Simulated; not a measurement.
# InH2Cl: single points with varied inputs

How do the results and run time of InH2Cl respond when the settings are drawn wide?

Method: the settings change from run to run; program: unnamed code, Gaussian basis.

### 1 The relaxed structure

An earlier PBE0-D4 in a triple-zeta def2 set relaxation fixed the geometry. In takes a core potential in def2 sets; no spin-orbit term is included.

4 atoms, charge 0, spin multiplicity 1.

Atoms are counted from 1 here; the program's logs count them from 0.

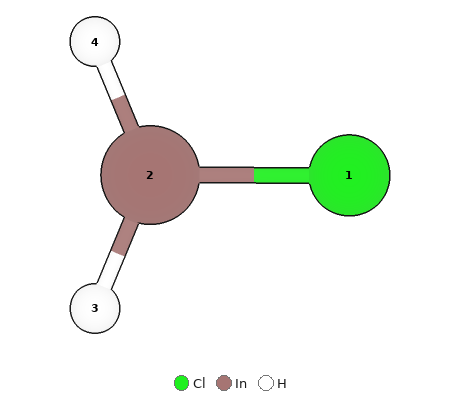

The geometry (chlorine green, indium brown, hydrogen white); atoms are numbered from 1 in the order of the file.

### 2 B2GP-PLYP/def2-TZVPP

in.yaml

```yaml
crystal:
  periodic: [false, false, false]
  atoms:
    - {symbol: Cl, position_ang: [-1.722671, 0.647644, -0.945697]}
    - {symbol: In, position_ang: [0.230848, -0.097867, 0.112436]}
    - {symbol: H, position_ang: [0.456784, -1.780125, -0.047692]}
    - {symbol: H, position_ang: [1.090638, 1.170048, 0.860654]}
basis:
  gaussian: {orbitals: def2-TZVPP}
hamiltonian: {xc: {name: B2GP-PLYP}}
output: {forces: true}
```

Run with:

```sh
$ dft run in.yaml --threads 4 --pin off --events-out ev --progress --plain --max-ram 10444MiB
```

The program printed:

```text
Functional definition: B2GP-PLYP
  name "B2GP-PLYP"
  cite "Karton, Tarnopolsky, Lamère, Schatz & Martin, J. Phys. Chem. A 112, 12868 (2008) doi:10.1021/jp801805p"
  cite "Becke, Phys. Rev. A 38, 3098 (1988) doi:10.1103/PhysRevA.38.3098"
  cite "Lee, Yang & Parr, Phys. Rev. B 37, 785 (1988) doi:10.1103/PhysRevB.37.785"
  parameter a = 0.65
  parameter c = 0.36
  exchange = (1 - a)*b88_x + a*exact_x
  correlation = (1 - c)*lyp_c + c*(mp2_os + mp2_ss)
884 factors; integrals over basis functions are off by at most 1.0e-3 eV
mean field evaluation 1: about -17711.8913 eV, gradient 1.7e1 eV
mean field evaluation 2: about -17711.9038 eV, gradient 1.7e1 eV
mean field evaluation 4: about -17712.7034 eV, gradient 9.0e-1 eV
mean field evaluation 8: about -17712.7077 eV, gradient 1.4e-2 eV
mean field evaluation 16: about -17712.7077 eV, gradient 9.7e-6 eV
mean field -17712.70770608 eV, -650.9300020939 hartree, gradient 9.7e-6 eV, S^2 0.000000; 0 other end points of the search recorded, 0 dependent functions left out
9 core orbitals not correlated: weight in the atoms' cores, before any rotation towards them, 1.000 or more for the frozen orbitals, at most 0.000 for the correlated occupied ones
reference -17712.70781987 eV, -650.9300062756 hartree; 11, 11 occupied and 100, 100 virtual orbitals, 884 factors
second order -14.95326397 eV of doubles, -0.00000000 eV of singles
the calculation of the forces begins
Total energy: -17718.09099490 eV, -651.1278343091 hartree
Atom 0 at    -1.722671     0.647644    -0.945697 Å, force    -0.012961     0.004946    -0.007021 eV/Å
Atom 1 at     0.230848    -0.097867     0.112436 Å, force     0.066817    -0.025499     0.036192 eV/Å
Atom 2 at     0.456784    -1.780125    -0.047692 Å, force    -0.004716     0.113659     0.017245 eV/Å
Atom 3 at     1.090638     1.170048     0.860654 Å, force    -0.049140    -0.093106    -0.046417 eV/Å
Dipole moment:     0.499125    -0.190479     0.270353 e Å
```

Wall time 2.8 s (4 threads of Arm Neoverse V1, shared host).

Largest force 0.115 eV/Å, dipole 2.88 D.

### 3 LC-wPBE/def2-TZVP

This run has charge +1, multiplicity 2.

in.yaml: that of step 2 with these lines changed.

```diff
@@ -8,4 +8,6 @@
 basis:
-  gaussian: {orbitals: def2-TZVPP}
-hamiltonian: {xc: {name: B2GP-PLYP}}
+  gaussian: {orbitals: def2-TZVP}
+total_charge: 1
+magnetization: {spin_polarized: true, initial_magnetization: 1}
+hamiltonian: {xc: {name: LC-wPBE}}
 output: {forces: true}
```

The command is unchanged.

The program printed:

```text
Functional definition: LC-wPBE
  name "LC-wPBE"
  cite "Vydrov & Scuseria, J. Chem. Phys. 125, 234109 (2006) doi:10.1063/1.2409292"
  cite "Heyd & Scuseria, J. Chem. Phys. 120, 7274 (2004) doi:10.1063/1.1668634"
  cite "Ernzerhof & Perdew, J. Chem. Phys. 109, 3313 (1998) doi:10.1063/1.476928"
  cite "Perdew, Burke & Ernzerhof, Phys. Rev. Lett. 77, 3865 (1996) doi:10.1103/PhysRevLett.77.3865"
  parent pbe
  parameter omega = 0.4/bohr
  exchange = pbe_x_sr(omega) + exact_x_lr(omega)
  correlation = pbe_c
732 factors; their error is unknown
243 factors; integrals over basis functions are off by at most 5.4e-5 eV
mean field evaluation 1: about -17711.1181 eV, gradient 3.0e1 eV
mean field evaluation 2: about -17708.0731 eV, gradient 4.2e1 eV
mean field evaluation 4: about -17716.8085 eV, gradient 1.6e0 eV
mean field evaluation 8: about -17716.9285 eV, gradient 7.0e-1 eV
mean field evaluation 16: about -17716.9710 eV, gradient 6.9e-3 eV
mean field evaluation 32: about -17716.3936 eV, gradient 4.9e0 eV
mean field -17716.97099948 eV, -651.0866752366 hartree, gradient 1.5e-5 eV, S^2 0.759694; 4 other end points of the search recorded, 0 dependent functions left out
the calculation of the forces begins
reference -17716.97099948 eV, -651.0866752368 hartree; 20, 19 occupied and 79, 80 virtual orbitals, 732 factors
Total energy: -17716.97099948 eV, -651.0866752368 hartree
Atom 0 at    -1.722671     0.647644    -0.945697 Å, force    -0.737603     0.281488    -0.399526 eV/Å
Atom 1 at     0.230848    -0.097867     0.112436 Å, force     1.377941    -0.525858     0.746368 eV/Å
Atom 2 at     0.456784    -1.780125    -0.047692 Å, force    -0.277620     0.320223    -0.112446 eV/Å
Atom 3 at     1.090638     1.170048     0.860654 Å, force    -0.362718    -0.075854    -0.234396 eV/Å
Dipole moment:    -0.089101     0.034003    -0.048262 e Å
```

It took 3 s on 4 threads of Arm Neoverse V1, shared host.

Largest force 1.653 eV/Å, ⟨S²⟩ 0.760.

### 4 r2SCAN/STO-3G

Set apart from the defaults: relativity set to scalar, high accuracy.

in.yaml: that of step 3 with these lines changed.

```diff
@@ -8,6 +8,5 @@
 basis:
-  gaussian: {orbitals: def2-TZVP}
-total_charge: 1
-magnetization: {spin_polarized: true, initial_magnetization: 1}
-hamiltonian: {xc: {name: LC-wPBE}}
+  gaussian: {orbitals: STO-3G}
+hamiltonian: {xc: {name: r2SCAN}, pseudopotentials: {relativity: scalar}}
+accuracy: high
 output: {forces: true}
```

The command is unchanged.

The program printed:

```text
Functional definition: r2SCAN
  name "r2SCAN"
  cite "Furness, Kaplan, Ning, Perdew & Sun, J. Phys. Chem. Lett. 11, 8208 (2020) doi:10.1021/acs.jpclett.0c02405"
  cite "Furness, Kaplan, Ning, Perdew & Sun, J. Phys. Chem. Lett. 11, 9248 (2020) doi:10.1021/acs.jpclett.0c03077"
  parent r2scan
  parameter k0 = 0.174
  parameter k1 = 0.065
  parameter a1 = 4.9479
  exchange = r2scan_x(k0 = k0, k1 = k1, a1 = a1)
  correlation = r2scan_c
686 factors; integrals over basis functions are off by at most 3.9e-9 eV
mean field evaluation 1: about -169762.9091 eV, gradient 2.1e1 eV
mean field evaluation 2: about -169762.4196 eV, gradient 2.3e1 eV
mean field evaluation 4: about -169765.1089 eV, gradient 7.0e-1 eV
mean field evaluation 8: about -169765.0902 eV, gradient 8.4e-4 eV
mean field evaluation 16: about -169765.0902 eV, gradient 1.7e-9 eV
mean field -169765.09017377 eV, -6238.7519929749 hartree, gradient 1.5e-9 eV, S^2 0.000000; 0 other end points of the search recorded, 0 dependent functions left out
the calculation of the forces begins
reference -169765.09017414 eV, -6238.7519929885 hartree; 34, 34 occupied and 4, 4 virtual orbitals, 686 factors
Total energy: -169765.09017414 eV, -6238.7519929885 hartree
Relativity: scalar
Atom 0 at    -1.722671     0.647644    -0.945697 Å, force     0.880871    -0.336163     0.477128 eV/Å
Atom 1 at     0.230848    -0.097867     0.112436 Å, force     0.619318    -0.236348     0.335457 eV/Å
Atom 2 at     0.456784    -1.780125    -0.047692 Å, force    -0.358682     2.108029     0.154623 eV/Å
Atom 3 at     1.090638     1.170048     0.860654 Å, force    -1.141507    -1.535518    -0.967208 eV/Å
Dipole moment:     0.513989    -0.196151     0.278405 e Å
```

It took 2.1 s on 4 threads of Arm Neoverse V1, shared host.

Largest force 2.144 eV/Å, dipole 2.96 D.

### 5 B3LYP5/def2-TZVPP

Set apart from the defaults: charge +1, multiplicity 2.

in.yaml: that of step 4 with these lines changed.

```diff
@@ -8,5 +8,6 @@
 basis:
-  gaussian: {orbitals: STO-3G}
-hamiltonian: {xc: {name: r2SCAN}, pseudopotentials: {relativity: scalar}}
-accuracy: high
+  gaussian: {orbitals: def2-TZVPP}
+total_charge: 1
+magnetization: {spin_polarized: true, initial_magnetization: 1}
+hamiltonian: {xc: {name: B3LYP5}}
 output: {forces: true}
```

Same command.

The program printed:

```text
Functional definition: B3LYP5
  name "B3LYP5"
  cite "Stephens, Devlin, Chabalowski & Frisch, J. Phys. Chem. 98, 11623 (1994) doi:10.1021/j100096a001"
  cite "Becke, Phys. Rev. A 38, 3098 (1988) doi:10.1103/PhysRevA.38.3098"
  cite "Lee, Yang & Parr, Phys. Rev. B 37, 785 (1988) doi:10.1103/PhysRevB.37.785"
  cite "Vosko, Wilk & Nusair, Can. J. Phys. 58, 1200 (1980) doi:10.1139/p80-159"
  parameter a0 = 0.2
  parameter ax = 0.72
  parameter ac = 0.81
  exchange = (1 - a0 - ax)*slater_x + ax*b88_x + a0*exact_x
  correlation = (1 - ac)*vwn5_c + ac*lyp_c
896 factors; their error is unknown
mean field evaluation 1: about -17711.4849 eV, gradient 3.3e1 eV
mean field evaluation 2: about -17609.9622 eV, gradient 1.1e2 eV
mean field evaluation 4: about -17717.1223 eV, gradient 1.3e1 eV
mean field evaluation 8: about -17718.2090 eV, gradient 1.8e-1 eV
mean field evaluation 16: about -17718.2673 eV, gradient 2.4e-3 eV
mean field evaluation 32: about -17717.5116 eV, gradient 5.2e0 eV
mean field -17718.26727418 eV, -651.1343124532 hartree, gradient 1.6e-5 eV, S^2 0.760869; 2 other end points of the search recorded, 0 dependent functions left out
the calculation of the forces begins
reference -17718.26750019 eV, -651.1343207591 hartree; 20, 19 occupied and 100, 101 virtual orbitals, 896 factors
Total energy: -17718.26750019 eV, -651.1343207591 hartree
Atom 0 at    -1.722671     0.647644    -0.945697 Å, force    -0.365208     0.139373    -0.197817 eV/Å
Atom 1 at     0.230848    -0.097867     0.112436 Å, force     0.142757    -0.054480     0.077325 eV/Å
Atom 2 at     0.456784    -1.780125    -0.047692 Å, force     0.056603    -0.296677    -0.018031 eV/Å
Atom 3 at     1.090638     1.170048     0.860654 Å, force     0.165847     0.211785     0.138522 eV/Å
Dipole moment:     0.247635    -0.094504     0.134133 e Å
```

Wall time 2.5 s (4 threads of Arm Neoverse V1, shared host).

Largest force 0.438 eV/Å, ⟨S²⟩ 0.761.

### 6 B3LYP5/ANO-RCC-VTZP

This run has relativity set to scalar, high accuracy.

in.yaml: that of step 5 with these lines changed.

```diff
@@ -8,6 +8,4 @@
 basis:
-  gaussian: {orbitals: def2-TZVPP}
-total_charge: 1
-magnetization: {spin_polarized: true, initial_magnetization: 1}
-hamiltonian: {xc: {name: B3LYP5}}
-output: {forces: true}
+  gaussian: {orbitals: ANO-RCC-VTZP}
+hamiltonian: {xc: {name: B3LYP5}, pseudopotentials: {relativity: scalar}}
+accuracy: high
```

Launched as before.

The program printed:

```text
Functional definition: B3LYP5
  name "B3LYP5"
  cite "Stephens, Devlin, Chabalowski & Frisch, J. Phys. Chem. 98, 11623 (1994) doi:10.1021/j100096a001"
  cite "Becke, Phys. Rev. A 38, 3098 (1988) doi:10.1103/PhysRevA.38.3098"
  cite "Lee, Yang & Parr, Phys. Rev. B 37, 785 (1988) doi:10.1103/PhysRevB.37.785"
  cite "Vosko, Wilk & Nusair, Can. J. Phys. 58, 1200 (1980) doi:10.1139/p80-159"
  parameter a0 = 0.2
  parameter ax = 0.72
  parameter ac = 0.81
  exchange = (1 - a0 - ax)*slater_x + ax*b88_x + a0*exact_x
  correlation = (1 - ac)*vwn5_c + ac*lyp_c
2294 factors; integrals over basis functions are off by at most 5.1e-9 eV
mean field evaluation 1: about -172617.2484 eV, gradient 2.2e1 eV
mean field evaluation 2: about -172616.5728 eV, gradient 2.9e1 eV
mean field evaluation 4: about -172618.4402 eV, gradient 4.6e-1 eV
mean field evaluation 8: about -172618.4663 eV, gradient 6.1e-2 eV
mean field evaluation 16: about -172618.4663 eV, gradient 9.5e-7 eV
mean field -172618.46633766 eV, -6343.6116329101 hartree, gradient 1.9e-8 eV, S^2 0.000000; 0 other end points of the search recorded, 0 dependent functions left out
reference -172618.46637735 eV, -6343.6116343688 hartree; 34, 34 occupied and 96, 96 virtual orbitals, 2294 factors
Total energy: -172618.46637735 eV, -6343.6116343688 hartree
Relativity: scalar
```

It took 22 s on 4 threads of Arm Neoverse V1, shared host; peak memory 0.6 GiB.

(Part 1 of 2 ends here.)
